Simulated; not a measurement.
## Single-point calculation of Ta

- system: Ta (8 atoms in the cell)
- method: DFT, PBE, plane waves, PAW, no spin polarisation

The structure derives from a Materials Project entry. Figures and captions count atoms from 1; the log counts them from 0 in places.

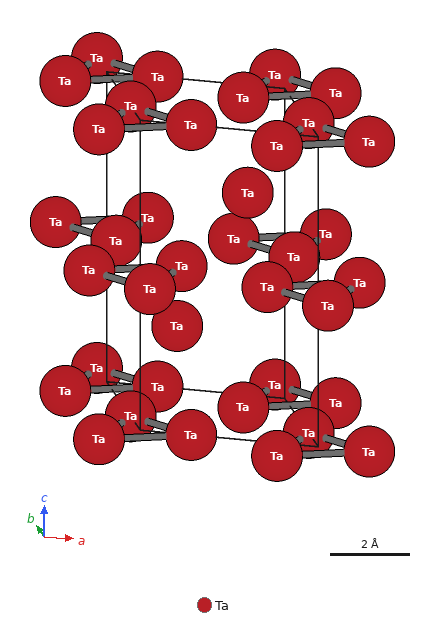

*The structure as given in the input (ball-and-stick view of the cell of the calculation, seen slightly off an axis).*

## Input file
```yaml
crystal:
  lattice:
    - [4.8244649762, 0.0, 0.0]
    - [-2.4122324881, 4.1781092291, 0.0]
    - [0.0, 0.0, 8.1870793939]
  atoms:
    - { symbol: Ta, position: [0.0, 0.2860635169, 0.0] }
    - { symbol: Ta, position: [0.2860635169, 0.0, 0.0] }
    - { symbol: Ta, position: [0.7139364831, 0.7139364831, 0.0] }
    - { symbol: Ta, position: [0.0, 0.7139364831, 0.5] }
    - { symbol: Ta, position: [0.7139364831, 0.0, 0.5] }
    - { symbol: Ta, position: [0.2860635169, 0.2860635169, 0.5] }
    - { symbol: Ta, position: [0.6666666667, 0.3333333333, 0.75] }
    - { symbol: Ta, position: [0.3333333333, 0.6666666667, 0.25] }
basis:
  ecutwfc: 420
  precision: f64
kpoints:
  mp_grid: { grid: [12, 12, 6] }
hamiltonian:
  xc: pbe
scf:
  occupations: { method: gaussian, width: 0.1 }
  eigensolver: { kind: davidson }
output:
  forces: true
  eigenvalues: true
  stress: true
```

Launch command:
```bash
dft run input.yaml --threads 1 --pin off --max-ram 2560MiB --backend cpu --events-out ev --progress --plain --runs-dir out
```

## The program's output
```
Engine: dft, x86_64-unknown-linux-gnu
Pseudopotentials: kind: paw
Pseudopotential: Ta, paw, valence charge 13, recommended cutoff 420 eV (normal), Ta.paw
Functional definition: PBE
  parameter kappa = 0.804
  parameter beta = 0.06672455060314922
  exchange = pbe_x(kappa = kappa, mu = beta*pi^2/3)
  correlation = pbe_c(beta = beta)
Crystal: 8 atoms, lattice volume = 165.028 Å³
Basis set: ecut = 420 eV, 3171 PW (Γ), exchange–correlation on 72×72×120 points (8 copies of the dense FFT grid, shifted against one another)
Bands: 63, of which v1, the nominal top of the filled ones, is band 52 counted from 1 (51 counted from 0)
Symmetry: 12 space group operations
Space group: P6322 (ITA 182), of the structure as read, at distance tolerance 5.5e-5 Å
k-points: 76 of 864 (time reversal used)
Non-local potential: Ta, projectors of the file, l = 0: 3, l = 1: 2, l = 2: 2, l = 3: 1
PAW form: soft (Blöchl's): semilocal exchange-correlation on the pseudo side does not see the compensation charge
PAW one-centre angular grid: Ta, 590 points (default); XC on 64 Gauss nodes
Initial density: superposition of atomic densities (neutral atoms: chi_scale 0, normalization atom), corrected by the library's trained network
Initial wavefunctions: pseudopotential atomic-orbital guess
Functional: x = pbe(κ = 0.804, μ = 0.2195149727645171), c = pbe(β = 0.06672455060314922)
SCF iter   1: F=—  HF=-79443.590264 eV  |F-HF|=—  |Δ(HF+E_count)|=         —  Δρ=5.87e-3  dr2=5.47e-2  ethr=1.77e-3  ⟨swp⟩=5.8  Hψ=19495  notcnv=0
preconditioner: auto → Kerker (q_TF=auto, 2.526 Å⁻¹)  [metal: Δε(μ)=0.009 eV  Ē_g=3.756 eV  σ=0.100 eV  W_gap=0.05  n_scr=36 (ndim 8)  ℏωp=18.3 eV  f_vac=0.000  D(μ)=9.15/eV (n_scr^D=98)]
SCF iter   2: F=—  HF=-79443.585052 eV  |F-HF|=—  |Δ(HF+E_count)|=   5.21e-3  Δρ=3.45e-3  dr2=2.11e-2  ethr=5.26e-5  ⟨swp⟩=2.6  Hψ=8958  notcnv=0  defer=2
iter 3 solved again at ethr=3.94e-7 eV; its pass at ethr=2.03e-5 eV (dr2=4.10e-4 eV) is discarded
SCF iter   3: F=—  HF=-79443.581551 eV  |F-HF|=—  |Δ(HF+E_count)|=   3.50e-3  Δρ=5.65e-4  dr2=4.01e-4  ethr=3.94e-7  ⟨swp⟩=5.0  Hψ=22275  notcnv=0
SCF iter   4: F=—  HF=-79443.581502 eV  |F-HF|=—  |Δ(HF+E_count)|=   4.91e-5  Δρ=1.90e-4  dr2=1.09e-4  ethr=3.85e-7  ⟨swp⟩=3.0  Hψ=9716  notcnv=0  defer=1
SCF iter   5: F=—  HF=-79443.581472 eV  |F-HF|=—  |Δ(HF+E_count)|=   3.02e-5  Δρ=6.05e-5  dr2=1.02e-5  ethr=1.05e-7  ⟨swp⟩=3.0  Hψ=10124  notcnv=0
SCF iter   6: F=—  HF=-79443.581471 eV  |F-HF|=—  |Δ(HF+E_count)|=   7.39e-7  Δρ=1.90e-5  dr2=6.09e-7  ethr=9.80e-9  ⟨swp⟩=4.0  Hψ=10766  notcnv=0
SCF iter   7: F=-79443.581471 eV  HF=-79443.581471 eV  |F-HF|=3.94e-9  |Δ(HF+E_count)|=   5.93e-8  Δρ=3.18e-6  dr2=2.10e-8  ethr=5.86e-10  ⟨swp⟩=3.1  Hψ=10448  notcnv=0
SCF 1 converged in 7 iterations: F = -79443.581471 eV  dr2 = 2.10e-8
  Residual-converged pass: ⟨swp⟩=4.0  Hψ=12927  notcnv=0  max |occ|·‖R‖ = 6.4e-6 eV (tolerance 6.7e-6 eV)  dr2=2.03e-8  dr2_onsite=2.29e-10  max |Δocc| = 2.5e-8
  greatest PAW one-centre occupation: 1.000 electrons in one spin orbital (limit 2), on the Ta atom at site 7 (counted from 0), in its partial waves of l = 0
SCF converged after 7 iterations
Free energy (F): -79443.581471 eV
Harris-Foulkes:  -79443.581471 eV  (|F-HF|=3.94e-9)
Internal energy: -79443.535684 eV  (E = F + TS)
E sigma→0 (E₀):  -79443.558578 eV
Entropy (-TS):   -0.045788 eV (-5.723 meV/atom)
Fermi energy:    16.021632 eV
--- Per-component energies (eV) ---
  E_band       = -1132.541212
  E_kinetic    = 2953.769802
  E_local      = -6342.635550  (includes V_loc(G=0)·N_el)
  E_nonlocal   = 140.351103
  E_hartree    = 2331.160461
  E_xc         = -1749.150418
  E_vxc        = -1634.521881  (∫ρ·V_xc dr)
  E_paw        = -67180.762559  (= ΣΔE_a)
  E_vpaw       = -911.822752  (= ΣTr[D̂ρ^β])
  E_aug_tail   = 0.001270  (compensation charges beyond the density's cutoff)
  E_ewald      = -9596.269792
  E_smearing   = -0.045788  (= −TS)
  E_closure    = -0.000000  (closes the sum)
  Σ components = -79443.581471   (vs F -79443.581471, Δ=0.00e0)
--- Forces (eV/Å), atoms counted from 1 ---
  atom   1  Ta    -2.88785539     5.00191225     0.00000000
  atom   2  Ta     5.77571077     0.00000000    -0.00000000
  atom   3  Ta    -2.88785539    -5.00191225     0.00000000
  atom   4  Ta     2.88785539    -5.00191225    -0.00000000
  atom   5  Ta    -5.77571077     0.00000000     0.00000000
  atom   6  Ta     2.88785539     5.00191225     0.00000000
  atom   7  Ta     0.00000000    -0.00000000     0.00000000
  atom   8  Ta     0.00000000     0.00000000     0.00000000
  max |Σ_I F_I| component: 9.25e-18 eV/Å
--- Stress (GPa, compression-positive) ---
       30.108995       0.000000       0.000000
        0.000000      30.108995       0.000000
        0.000000       0.000000       5.282814
  P = ⅓ Tr σ = 21.8336 GPa (218.336 kbar)
--- Band table (eV; the first three rows and the last of 76) ---
  k-point 0: bands = ["-51.4714", "-51.4030", "-51.3418", "-51.2720", "-51.0531", "-51.0531", "-51.0529", "-51.0529", "-19.4370", "-19.3453", "-18.7582", "-18.5995", "-18.5995", "-18.5124", "-18.5124", "-18.1950", "-18.1950", "-18.1446", "-18.0471", "-18.0471", "-17.8749", "-17.7803", "-17.4969", "-17.4969", "-17.4482", "-17.4482", "-17.4282", "-16.9318", "-16.7571", "-16.7571", "-16.7396", "-16.7396", "8.6111", "10.2869", "12.3167", "12.8388", "12.8953", "13.2274", "13.2274", "14.1933", "14.1933", "14.3484", "14.3484", "14.4483", "14.5106", "14.9699", "15.2226", "15.2226", "15.4537", "15.4537", "15.5935", "15.8592", "16.1639", "16.2914", "16.2914", "16.4018", "16.5107", "16.5107", "16.6189", "16.6189", "17.8857", "18.7691", "18.7691"]
  k-point 1: bands = ["-51.4684", "-51.4116", "-51.3331", "-51.2751", "-51.0531", "-51.0531", "-51.0530", "-51.0529", "-19.4328", "-19.3546", "-18.7262", "-18.6224", "-18.5687", "-18.5539", "-18.4887", "-18.2169", "-18.2093", "-18.1443", "-18.0996", "-17.9883", "-17.8482", "-17.7820", "-17.5995", "-17.5331", "-17.4095", "-17.3823", "-17.3799", "-16.9574", "-16.7604", "-16.7520", "-16.7442", "-16.7377", "8.6939", "10.1201", "12.3421", "12.8281", "12.9741", "13.1409", "13.4196", "13.8354", "14.3127", "14.3150", "14.4128", "14.5470", "14.5909", "14.9896", "15.1079", "15.2342", "15.2407", "15.5978", "15.6213", "15.7063", "16.0477", "16.2451", "16.4024", "16.5157", "16.5361", "16.5412", "16.6370", "16.8770", "17.7921", "18.2582", "18.8802"]
  k-point 2: bands = ["-51.4596", "-51.4287", "-51.3158", "-51.2842", "-51.0531", "-51.0530", "-51.0530", "-51.0530", "-19.4203", "-19.3764", "-18.6381", "-18.6314", "-18.5950", "-18.5362", "-18.4894", "-18.3604", "-18.1997", "-18.1425", "-18.0602", "-17.9435", "-17.8160", "-17.7874", "-17.6873", "-17.6226", "-17.3503", "-17.3369", "-17.2708", "-17.0311", "-16.7606", "-16.7507", "-16.7465", "-16.7387", "8.9332", "9.7322", "12.4172", "12.6872", "13.1660", "13.2808", "13.5295", "13.7000", "14.0114", "14.3220", "14.3928", "14.6501", "14.8651", "14.9408", "15.0318", "15.1248", "15.2088", "15.5909", "15.5931", "15.7115", "15.8505", "15.9799", "16.5564", "16.5616", "16.5662", "16.7843", "16.8299", "17.2712", "17.5380", "18.3272", "18.8741"]
  k-point 75: bands = ["-51.3622", "-51.3622", "-51.3574", "-51.3574", "-51.0747", "-51.0747", "-51.0583", "-51.0583", "-19.3078", "-19.3078", "-18.7285", "-18.7285", "-18.4276", "-18.4276", "-18.3380", "-18.3380", "-18.2156", "-18.2156", "-18.0443", "-18.0443", "-17.7067", "-17.7067", "-17.6844", "-17.6844", "-17.2544", "-17.2544", "-17.0574", "-17.0574", "-16.9995", "-16.9995", "-16.9017", "-16.9017", "11.3500", "11.3500", "11.4863", "11.4863", "12.4197", "12.4197", "12.7638", "12.7638", "13.4051", "13.4051", "13.8841", "13.8841", "14.5116", "14.5116", "14.8940", "14.8940", "15.3583", "15.3583", "16.1283", "16.1283", "16.2566", "16.2566", "16.9452", "16.9452", "17.3719", "17.3719", "17.4436", "17.4436", "18.5257", "18.5257", "19.0726"]
```

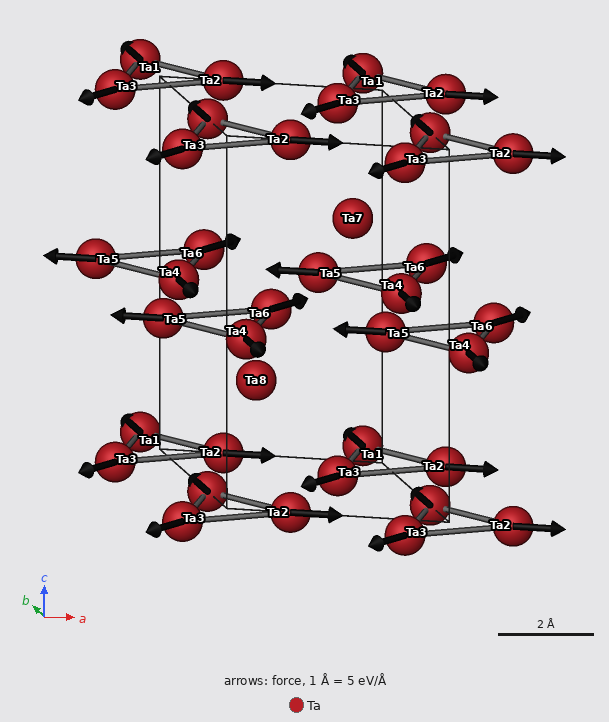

*Forces on the atoms as black arrows (ball-and-stick view of the cell of the calculation, seen slightly off an axis; atoms are numbered from 1 in the order of the input).*

The largest act on Ta1, Ta2, Ta3, Ta4, Ta5, Ta6 (5.78 eV/Å). The geometry is not a stationary point of this energy.

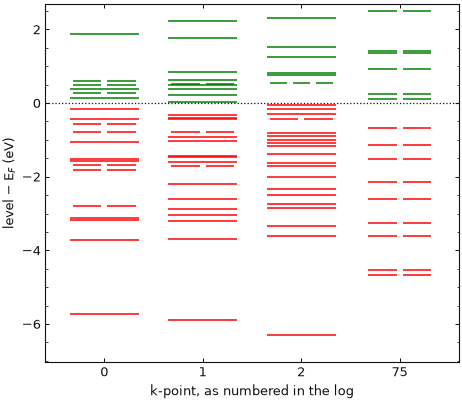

*Kohn–Sham levels near the Fermi level (dotted) at the few k-points that the log prints; levels within 0.02 eV of each other stand side by side.*

The system is metallic on the full mesh.

## Results in brief

| quantity | value |
| --- | --- |
| outcome | converged |
| space group (tolerance 0.01 Å) | P6₃22 (182) |
| electrons treated | 104 |
| free energy | −79443.5815 eV |
| Fermi energy | 16.022 eV |
| gap on the k-point mesh | none (metallic) |
| pressure | 21.83 GPa |
| largest force (length of the vector) | 5.776 eV/Å |
| hardware | 1 thread of Intel Xeon @ 2.70GHz, 189 GiB of memory available, shared host |
| wall time | 2.1 min |
| peak memory | 0.66 GiB |

## Remarks

Settings chosen away from the usual ones: scf.eigensolver.kind set to davidson; basis.precision set to f64. Spin–orbit coupling is left out, which matters for Ta.
